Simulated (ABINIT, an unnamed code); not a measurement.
# Excitons of CaH2O2 (C2): kernels and approximations, part 3 of 3

Aim: the absorption spectrum of CaH2O2 (C2) with electron-hole interaction, and what each part of the kernel does.

ABINIT 10.8.3 and the unnamed code; LDA and many-body steps on it, plane waves. Known limits of the many-body steps: not at the basis limit; coarse k mesh; bindings not settled in the k mesh.

So far. Step 12 (Empty states on the mesh, 6×6×4 mesh, 29 bands): On this mesh the gap is 4.057 eV.

### Step 13. Denser, shifted k mesh (6×6×4)

This step: Bethe-Salpeter equation on LDA with a scissors shift, plane waves, norm-conserving pseudopotentials.

run.abi

```
acell 3*1.0 Angstrom
rprim 
  3.158491000000 -1.795717000000 0.000000000000
  3.158491000000 1.795717000000 -0.000000000000
  -0.632559000000 -0.000000000000 4.971124000000
ntypat 3
znucl 20 1 8
natom 5
typat 1 2 2 3 3
xred 
  0.945035000000 0.054965000000 0.000000000000
  0.146910000000 0.430865000000 0.583473000000
  0.569135000000 0.853090000000 0.416527000000
  0.254064000000 0.361237000000 0.769702000000
  0.638763000000 0.745936000000 0.230298000000
pp_dirpath "pseudos"
pseudos "Ca.upf, H.upf, O.upf"
ecut 36
ngkpt 6 6 4
nshiftk 1
shiftk 0.11 0.21 0.31
kptopt 3
chksymbreak 0
istwfk *1
occopt 1
irdwfk 1
optdriver 99
bs_calctype 1
mbpt_sciss 2.659 eV
bs_loband 7
nband 17
bs_exchange_term 1
bs_coulomb_term 21
bs_coupling 0
bs_algorithm 2
bs_freq_mesh 0 13 0.1 eV
zcut 0.15 eV
ecuteps 3
ecutwfn 18
inclvkb 2
mdf_epsinf 2.72
irdden 1
bs_haydock_niter 300
bs_haydock_tol -0.02 0
indata_prefix "in"
outdata_prefix "out"
tmpdata_prefix "tmp"
```

Started as:

```sh
OMP_NUM_THREADS=1 mpirun -n 4 abinit run.abi > log
```

Numbers of over 12 decimals in the logs are rounded to 6 here.

Log:

```text
.Version 10.8.3 of ABINIT. v10.8.2 released Aug 2026.

 Symmetries : space group C2 (#  5); Bravais mC (1-face-center monocl.)
[... echo of the input left out ...]
== DATASET  1 ==================================================================
-   mpi_nproc: 4, omp_nthreads: 1 (-1 if OMP is not activated)

--- !DatasetInfo
iteration_state: {dtset: 1, }
dimensions: {natom: 5, nkpt: 144, mband: 17, nsppol: 1, nspinor: 1, nspden: 1, mpw: 1412, }
cutoff_energies: {ecut:  18.0, pawecutdg:  -1.0, }
[...]
0.1000   2.0784   0.0006   1.8018   0.0002   2.0395   0.0005
   0.2000   2.0790   0.0012   1.8020   0.0005   2.0401   0.0011
[...]
0.8000   2.0914   0.0050   1.8066   0.0018   2.0507   0.0043
   0.9000   2.0949   0.0057   1.8079   0.0021   2.0538   0.0049

== END DATASET(S) ==============================================================
================================================================================

 -outvars: echo values of variables after computation  --------
           etotal      0.0000000000E+00
            nband          17
             nkpt         144
          spgroup           5
 [... the other variables as echoed above ...]

 Calculation completed.
```

Numbers from this step:

```yaml
direct_gap_of_the_transition_levels: 6.769 eV
transitions_in_the_window: 4320
coulomb_term_of_one_mesh_cell: 0.7492 eV
```

The ε₂ has structure finer than the step of the table below, so its rows give means over 1 eV, whole bins alone (the curve runs from 0 to 13 eV). Peaks (eV: height): BSE 5.8: 3.76, 6.4: 1.90, 7.9: 3.36, 11.5: 1.95; no electron-hole interaction 10.4: 2.78, 12.4: 2.22; Kohn-Sham, no shift 7.7: 2.78, 9.8: 2.21.

Mean over the three Cartesian directions of q; broadening 0.15 eV; transition window only. Limits: finite bands, cutoff and mesh; exciton not shown settled in the k mesh. Table of ε₂ by photon energy; means over each step:

```csv
photon energy (eV),BSE,no electron-hole interaction,"Kohn-Sham, no shift"
1,0.00548,0.00230,0.00643
2,0.0126,0.00494,0.0154
3,0.0246,0.00837,0.0358
4,0.0541,0.0136,0.246
5,0.266,0.0235,0.702
6,2.04,0.0592,1.21
7,1.31,0.380,2.12
8,2.51,0.851,2.49
9,2.00,1.52,1.65
10,1.40,2.43,2.01
11,1.58,2.16,1.31
12,1.25,1.79,0.820
```

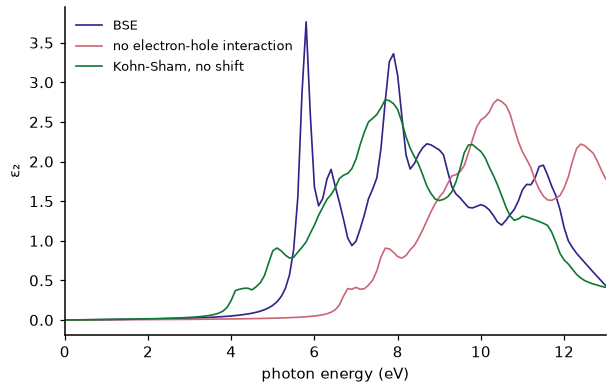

ε₂ against photon energy.

### Step 14. Two recursion steps

Edit run.abi of step 13 so:

```diff
@@ -18,6 +18,6 @@
 ecut 36
-ngkpt 6 6 4
+ngkpt 4 4 2
 nshiftk 1
-shiftk 0.11 0.21 0.31
-kptopt 3
+shiftk 0 0 0
+kptopt 1
 chksymbreak 0
@@ -29,17 +29,15 @@
 mbpt_sciss 2.659 eV
-bs_loband 7
-nband 17
+bs_loband 9
+nband 14
 bs_exchange_term 1
-bs_coulomb_term 21
+bs_coulomb_term 11
 bs_coupling 0
 bs_algorithm 2
-bs_freq_mesh 0 13 0.1 eV
+bs_freq_mesh 0 10 0.1 eV
 zcut 0.15 eV
-ecuteps 3
+ecuteps 3.6
 ecutwfn 18
 inclvkb 2
-mdf_epsinf 2.72
-irdden 1
-bs_haydock_niter 300
-bs_haydock_tol -0.02 0
+irdscr 1
+bs_haydock_niter 2
 indata_prefix "in"
```

Log:

```text
.Version 10.8.3 of ABINIT. v10.8.2 released Aug 2026.

 Symmetries : space group C2 (#  5); Bravais mC (1-face-center monocl.)
[... echo of the input left out ...]
== DATASET  1 ==================================================================
-   mpi_nproc: 4, omp_nthreads: 1 (-1 if OMP is not activated)

--- !DatasetInfo
iteration_state: {dtset: 1, }
dimensions: {natom: 5, nkpt: 14, mband: 14, nsppol: 1, nspinor: 1, nspden: 1, mpw: 1412, }
cutoff_energies: {ecut:  18.0, pawecutdg:  -1.0, }
electrons: {nelect:   2.40000000E+01, charge:   0.00000000E+00, occopt:   1.00000000E+00, tsmear:   1.00000000E-02, }

 Exciton: Calculation of dielectric properties by solving the Bethe-Salpeter equation
 in frequency domain and reciprocal space on a transitions basis set.
 Based on a program developed by L. Reining, V. Olevano, F. Sottile,
 S. Albrecht, and G. Onida. Incorporated in ABINIT by M. Giantomassi.

.Using double precision arithmetic ; gwpc =  8

[... cell and pseudopotentials left out ...]
--------------------------------------------------------------------------------

 ==== K-mesh for the wavefunctions ====
 Number of points in the irreducible wedge :    14
[... list of points left out ...]
 Together with  2 symmetry operations and time-reversal symmetry
 yields    32 points in the full Brillouin Zone.

 ==== Q-mesh for the screening function ====
 Number of points in the irreducible wedge :    14
[... list of points left out ...]
 Together with  2 symmetry operations and time-reversal symmetry
 yields    32 points in the full Brillouin Zone.

 vcoul_init : cutoff-mode = AUXILIARY_FUNCTION
 q-points for optical limit:   1
     1)      0.000010    0.000020    0.000030
 setmesh: FFT mesh size selected  =    20x   20x   25
[...]
q = (  0.937155  0.000000  0.000000) [r.l.u.]
 q = (  0.000000  0.937155  0.000000) [r.l.u.]
 q = (  0.000000  0.000000  1.495112) [r.l.u.]
 q = (  0.949945  0.949945 -0.190248) [r.l.u.]
 q = ( -0.540079  0.540079  0.000000) [r.l.u.]
 q = (  0.000000  0.000000  1.495112) [r.l.u.]
 Number of electrons calculated from density =   23.9800; Expected =   24.0000
 average of density, n =  0.063016
 r_s =    1.5589
 omega_plasma =   24.2148 [eV]

. Writing resonant excitonic Hamiltonian on file out_BSR; file size=   0.00 [Gb].
 Writing KS-RPA macroscopic dielectric function without local fields to file: out_RPA_NLF_MDF
 Writing GW-RPA macroscopic dielectric function without local fields to file: out_GW_NLF_MDF
 WARNING: Haydock algorithm did not converge within   2.00E-02 after 2 iterations.
 WARNING: Haydock algorithm did not converge within   2.00E-02 after 2 iterations.
 WARNING: Haydock algorithm did not converge within   2.00E-02 after 2 iterations.
 WARNING: Haydock algorithm did not converge within   2.00E-02 after 2 iterations.
 WARNING: Haydock algorithm did not converge within   2.00E-02 after 2 iterations.
 WARNING: Haydock algorithm did not converge within   2.00E-02 after 2 iterations.
 Writing EXC Macroscopic dielectric function to file: out_EXC_MDF

 Macroscopic dielectric function:
 omega [eV] <KS_RPA_nlf>  <GW_RPA_nlf>  <BSE>
   0.0000   1.5899   0.0000   1.4147   0.0000   1.5342   0.0000
   0.1000   1.5901   0.0005   1.4148   0.0002   1.5340  -0.0007
   0.2000   1.5906   0.0010   1.4150   0.0003   1.5333  -0.0014
[...]
0.8000   1.6006   0.0041   1.4181   0.0013   1.5166  -0.0080
   0.9000   1.6035   0.0047   1.4190   0.0014   1.5108  -0.0099

== END DATASET(S) ==============================================================
================================================================================

 -outvars: echo values of variables after computation  --------
           etotal      0.0000000000E+00
            nband          14
             nkpt          14
          spgroup           5
 [... the other variables as echoed above ...]

 Calculation completed.
```

The run ended normally, though the input holds a fault or crude settings.

The fault put into this input: two recursion steps.

### Step 15. The runs together

```csv
run,mesh,transitions,broadening (eV),direct gap (eV),lowest state (eV),binding (eV),mesh cell's term (eV),tallest peak (eV),height
excitons,4×4×2,960,0.15,6.646,5.320,1.326,1.295,6.70,3.39
triplet (no exchange term),4×4×2,256,0.15,6.646,5.301,1.346,1.295,-,-
beyond Tamm-Dancoff,4×4×2,256,0.15,6.646,5.340,1.306,1.295,6.80,2.61
model screening,4×4×2,960,0.15,6.646,-,-,1.237,6.80,3.28
"denser, shifted k mesh (6×6×4)",6×6×4,4320,0.15,6.769,-,-,0.749,5.80,3.76
"denser, shifted k mesh (6×6×4)",6×6×4,4320,0.15,6.769,-,-,0.749,5.80,3.76
```

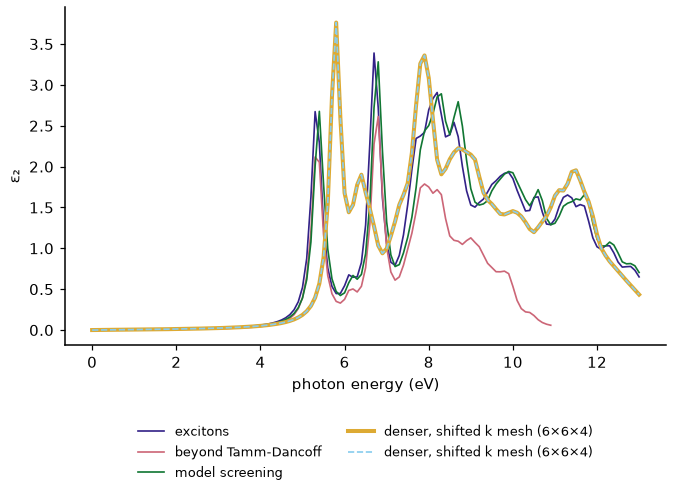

The spectra of the runs.

### Step 16. What came out

```
excitons                       : lowest state 5.320 eV (not settled in the k mesh)
triplet (no exchange term)     : lowest state 5.301 eV (not settled in the k mesh)
beyond Tamm-Dancoff            : lowest state 5.340 eV (not settled in the k mesh)
model screening                : tallest peak 6.8 eV
denser, shifted k mesh (6×6×4) : tallest peak 5.8 eV
denser, shifted k mesh (6×6×4) : tallest peak 5.8 eV
```

On the 4×4×2 mesh the lowest exciton lies at 5.320 eV, 1.326 eV below the direct gap; one cell of the mesh carries a screened Coulomb term of 1.30 eV by a cubic estimate, rough for this lattice, so this binding is not shown settled. Triplet (no exchange term), against «excitons (4×4×2)»: the lowest state moves by −0.019 eV (keys changed: bs_loband, nband, bs_exchange_term and bs_freq_mesh). Triplets are dark. Beyond Tamm-Dancoff, against «excitons (4×4×2)»: the lowest state moves by +0.020 eV (keys changed: bs_loband, nband, bs_coupling and bs_freq_mesh). Model screening, against «excitons (4×4×2)»: the tallest peak goes from 6.70 eV to 6.80 eV (keys changed: bs_coulomb_term, bs_algorithm, irdscr, mdf_epsinf, irdden, bs_haydock_niter and bs_haydock_tol). Denser, shifted k mesh (6×6×4), against «model screening (4×4×2)»: the tallest peak goes from 6.80 eV to 5.80 eV (keys changed: ngkpt, shiftk, kptopt and ecuteps). Denser, shifted k mesh (6×6×4), against «denser, shifted k mesh (6×6×4)»: the tallest peak stays. For «beyond Tamm-Dancoff» the program prints the energy to 0.01 eV alone, so further digits and smaller shifts mean nothing. A rigid shift treats all transitions alike. In the G0W0 table the openings from the upper filled bands to the empty bands at the same k run from +2.62 to +4.36 eV (median +3.37), where the shift is +2.66 eV, so peaks stand off by such differences. Lines within a few meV of each other can be one level split by numerical noise, or distinct levels. Screening is static and electronic alone, and only transitions inside the band window count. The 4×4×2 mesh is coarse for this cell, which bears on the long-range parts of exchange and screening.

[Paths, hosts, dates, memory and timing lines, banners, echoed tables and standing remarks are left out of the program output.]

[Logs are printed without paths, hosts, clocks, repeated set-up lines and the standing remarks that a program may print on its own settings, such as how far it seeks lower states.]

[Runs of the session that timed out or met a known fault of the program may be left out.]

[Hosts, paths, dates, database ids (printed as entryN), source tags and the programs' standing remarks are cut or masked in the printed files.]

[G0W0 gaps are taken among the corrected bands and points alone; a level outside them can change the order at an edge.]

[Where the unnamed code stands beside ABINIT at settings called matched, ABINIT's density can come from a denser mesh and the files from another edition; pairs whose starting gaps differed by over 0.03 eV were left out, so agreement reads better than it is.]
